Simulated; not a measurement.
**AlH₃Cl (doublet): one geometry, many settings at distance Al1–H4 along a hydrogen transfer = 2.295 Å**

Aim: run AlH₃Cl (doublet) at one geometry under a spread of methods and options, and see what each costs and gives.

Computed with an electronic-structure code, Gaussian basis. Level: the settings change from run to run.

13 further runs of the same task are left out: 9 for a known fault of the program, 1 for a mislabelled method, 1 that didn't finish, 2 set aside as unsound or not needed.

## Step 1: The geometry

The geometry derives from fragments relaxed apart (PBE0/def2-TZVP) and kept rigid, so it is no stationary point. A hydrogen atom is moved between rigid fragments.

5 atoms, charge 0, spin multiplicity 2.

Atoms are counted from 1 here; the program's logs count them from 0.

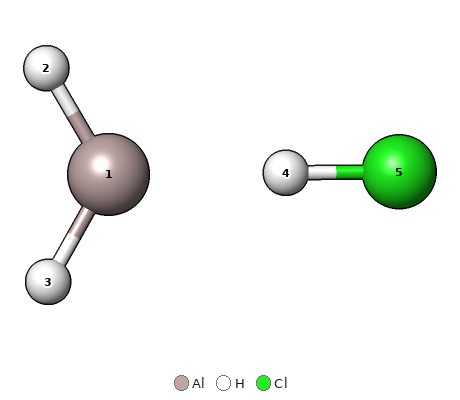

The structure; aluminium light grey, hydrogen white, chlorine green; atoms are numbered from 1 in the order of the file.

## Step 2: BCCD/def2-mTZVP

The input, in.yaml:

```yaml
crystal:
  periodic: [false, false, false]
  atoms:
    - {symbol: Al, position_ang: [-2.049004, 0.000000, 0.000000]}
    - {symbol: H, position_ang: [-2.841927, 1.373384, 0.000000]}
    - {symbol: H, position_ang: [-2.841927, -1.373384, 0.000000]}
    - {symbol: H, position_ang: [0.245996, 0.000000, 0.000000]}
    - {symbol: Cl, position_ang: [1.713996, 0.000000, 0.000000]}
basis:
  gaussian: {orbitals: def2-mTZVP}
magnetization: {spin_polarized: false, initial_magnetization: 1}
hamiltonian: {xc: {name: PBE}}
correlation: {method: bccd, electrons: outside_noble_gas}
```

Launch:

```sh
dft run in.yaml --threads 1 --pin off --events-out ev --progress --plain --max-ram 2393MiB
```

Standard output (excerpt; [...] marks lines left out):

```text
Functional definition: PBE
  name "PBE"
  cite "Perdew, Burke & Ernzerhof, Phys. Rev. Lett. 77, 3865 (1996) doi:10.1103/PhysRevLett.77.3865"
  parent pbe
[...]
488 factors; integrals over basis functions are off by at most 8.6e-4 eV
[...]
mean field -19157.67003992 eV, -704.0313884319 hartree, gradient 4.7e-7 eV, S^2 0.750000; 2 other end points of the search recorded, 0 dependent functions left out
10 core orbitals not correlated: weight in the atoms' cores, before any rotation towards them, 1.000 or more for the frozen orbitals, at most 0.000 for the correlated occupied ones
reference -19131.57348934 eV, -703.0723578871 hartree; 7, 6 occupied and 36, 37 virtual orbitals, 488 factors
second order -5.44568417 eV of doubles, -0.30793017 eV of singles
cycle   1  -6.22751327 eV  change   -4.8e-1 eV  update   5.5e-2
[...]
cycle  10  -6.43766397 eV  change    4.9e-6 eV  update   9.8e-6
Total energy: -19138.01115331 eV, -703.3089376744 hartree
```

It took 6 s on 1 thread of Arm Neoverse N1, shared host.

From the report: correlation -6.4377 eV; largest double amplitude 0.04.

## Step 3: MP2 on UHF/cc-pVDZ

in.yaml, as its differences from that of step 2:

```diff
@@ -9,5 +9,6 @@
 basis:
-  gaussian: {orbitals: def2-mTZVP}
-magnetization: {spin_polarized: false, initial_magnetization: 1}
-hamiltonian: {xc: {name: PBE}}
-correlation: {method: bccd, electrons: outside_noble_gas}
+  gaussian: {orbitals: cc-pVDZ}
+magnetization: {spin_polarized: true, initial_magnetization: 1}
+correlation: {method: mp2, electrons: outside_noble_gas}
+accuracy: high
+output: {forces: true}
```

The command is unchanged.

Standard output (excerpt; [...] marks lines left out):

```text
Functional definition: HF
  name "HF"
  cite "Fock, Z. Phys. 61, 126 (1930) doi:10.1007/BF01340294"
  parent pbe
[...]
1053 factors; integrals over basis functions are off by at most 3.5e-9 eV
[...]
mean field -19132.31126162 eV, -703.0994705182 hartree, gradient 2.8e-8 eV, S^2 0.763552; 0 other end points of the search recorded, 0 dependent functions left out
10 core orbitals not correlated: weight in the atoms' cores, before any rotation towards them, 1.000 or more for the frozen orbitals, at most 0.000 for the correlated occupied ones
reference -19132.31126162 eV, -703.0994705182 hartree; 7, 6 occupied and 34, 35 virtual orbitals, 1053 factors
second order -5.66149468 eV of doubles, -0.00000000 eV of singles
[...]
Total energy: -19137.97275631 eV, -703.3075266104 hartree
Atom 0 at    -2.049004     0.000000     0.000000 Å, force    -0.105177     0.000000    -0.000000 eV/Å
Atom 1 at    -2.841927     1.373384     0.000000 Å, force     0.082150     0.075006     0.000000 eV/Å
Atom 2 at    -2.841927    -1.373384     0.000000 Å, force     0.082150    -0.075006     0.000000 eV/Å
Atom 3 at     0.245996     0.000000     0.000000 Å, force     2.356359    -0.000000     0.000000 eV/Å
Atom 4 at     1.713996     0.000000     0.000000 Å, force    -2.415483     0.000000    -0.000000 eV/Å
Dipole moment:    -0.557891    -0.000000    -0.000000 e Å
```

It took 4.5 s on 1 thread of Arm Neoverse N1, shared host.

From the report: ⟨S²⟩ of the determinant 0.764 (pure doublet: 0.75).

## Step 4: CCSDT(Q) on UHF/6-31G

in.yaml, as its differences from that of step 3:

```diff
@@ -9,6 +9,5 @@
 basis:
-  gaussian: {orbitals: cc-pVDZ}
+  gaussian: {orbitals: 6-31G}
 magnetization: {spin_polarized: true, initial_magnetization: 1}
-correlation: {method: mp2, electrons: outside_noble_gas}
+correlation: {method: ccsdt_q, electrons: outside_noble_gas}
 accuracy: high
-output: {forces: true}
```

Launched as before.

Standard output (excerpt; [...] marks lines left out):

```text
Functional definition: HF
  name "HF"
  cite "Fock, Z. Phys. 61, 126 (1930) doi:10.1007/BF01340294"
  parent pbe
[...]
675 factors; integrals over basis functions are off by at most 3.7e-9 eV
[...]
mean field -19130.09602409 eV, -703.0180620404 hartree, gradient 2.6e-8 eV, S^2 0.763368; 1 other end points of the search recorded, 0 dependent functions left out
determinant -19130.09602409 eV, -703.0180620404 hartree, with singles and doubles -19133.01192886 eV, -703.1252195645 hartree
determinant -19127.78316986 eV, -702.9330662153 hartree, with singles and doubles -19131.05483050 eV, -703.0532975263 hartree
10 core orbitals not correlated: weight in the atoms' cores, before any rotation towards them, 1.000 or more for the frozen orbitals, at most 0.000 for the correlated occupied ones
reference -19130.09602409 eV, -703.0180620404 hartree; 7, 6 occupied and 15, 16 virtual orbitals, 675 factors
second order -2.24463808 eV of doubles, -0.00000000 eV of singles
cycle   1  -2.67220734 eV  change   -4.3e-1 eV  update   6.4e-2
[...]
cycle  24  -2.96597675 eV  change  -5.1e-10 eV  update   1.6e-9
perturbative correction -0.00160890 eV, -0.0000591261 hartree
Total energy: -19133.06360974 eV, -703.1271188015 hartree
```

It took 12 s on 1 thread of Arm Neoverse N1, shared host.

From the report: ⟨S²⟩ of the determinant 0.763 (pure doublet: 0.75); correlation -2.9676 eV; T1 0.013; largest double amplitude 0.04.

## Step 5: CISD/def2-SVPD

in.yaml, as its differences from that of step 4:

```diff
@@ -9,5 +9,5 @@
 basis:
-  gaussian: {orbitals: 6-31G}
-magnetization: {spin_polarized: true, initial_magnetization: 1}
-correlation: {method: ccsdt_q, electrons: outside_noble_gas}
-accuracy: high
+  gaussian: {orbitals: def2-SVPD}
+magnetization: {spin_polarized: false, initial_magnetization: 1}
+correlation: {active_space: {ras: {orbitals: [6, 1, 58], electrons: 13, max_holes: 2, max_particles: 2}, fixed_orbitals: true}}
+output: {forces: true}
```

Same command.

Standard output (excerpt; [...] marks lines left out):

```text
Functional definition: HF
  name "HF"
  cite "Fock, Z. Phys. 61, 126 (1930) doi:10.1007/BF01340294"
  parent pbe
[...]
696 factors; integrals over basis functions are off by at most 1.5e-3 eV
[...]
mean field -19126.36641284 eV, -702.8810013552 hartree, gradient 2.3e-6 eV, S^2 0.750000; 0 other end points of the search recorded, 0 dependent functions left out
reference -19126.36641284 eV, -702.8810013552 hartree; 17, 16 occupied and 58, 59 virtual orbitals, 696 factors
state -19132.89877261 eV, -703.1210611489 hartree
[...]
Total energy: -19132.89877261 eV, -703.1210611489 hartree
Atom 0 at    -2.049004     0.000000     0.000000 Å, force    -0.188683    -0.000000    -0.000000 eV/Å
Atom 1 at    -2.841927     1.373384     0.000000 Å, force     0.134305    -0.011488     0.000000 eV/Å
Atom 2 at    -2.841927    -1.373384     0.000000 Å, force     0.134305     0.011488    -0.000000 eV/Å
Atom 3 at     0.245996     0.000000     0.000000 Å, force     2.174053    -0.000000     0.000000 eV/Å
Atom 4 at     1.713996     0.000000     0.000000 Å, force    -2.253981     0.000000     0.000000 eV/Å
Dipole moment:    -0.545024    -0.000000    -0.000000 e Å
```

Run time: 35 s. Hardware: 1 thread of Arm Neoverse N1, shared host; peak memory 0.7 GiB.

From the report: 83,996 determinants.

## Step 6: The runs in one table

Where basis and cores are those of an earlier UCCSDT(Q)/cc-pVDZ run (-19139.0854 eV), and the state is the same kind, the miss against it is given.

```tsv
level	correlated	functions	energy (eV)	from UCCSDT(Q) (meV)	time
BCCD/def2-mTZVP (on PBE orbitals)	outside noble gas	53	-19138.0112		6 s
MP2 on UHF/cc-pVDZ	outside noble gas	51	-19137.9728	1112.6	4.5 s
CCSDT(Q) on UHF/6-31G	outside noble gas	32	-19133.0636		12 s
CISD/def2-SVPD	outside noble gas	75	-19132.8988		35 s
```

## Step 7: Outcome

| quantity | value |
| --- | --- |
| runs | 4 |
| quickest | MP2 on UHF/cc-pVDZ, 4.5 s |
| slowest | CISD/def2-SVPD, 35 s |

Total energies in different bases, with other cores or another treatment of relativity can't be set against each other. CISD/def2-SVPD took 8 times as long as MP2 on UHF/cc-pVDZ; the jobs differ in more than the method.
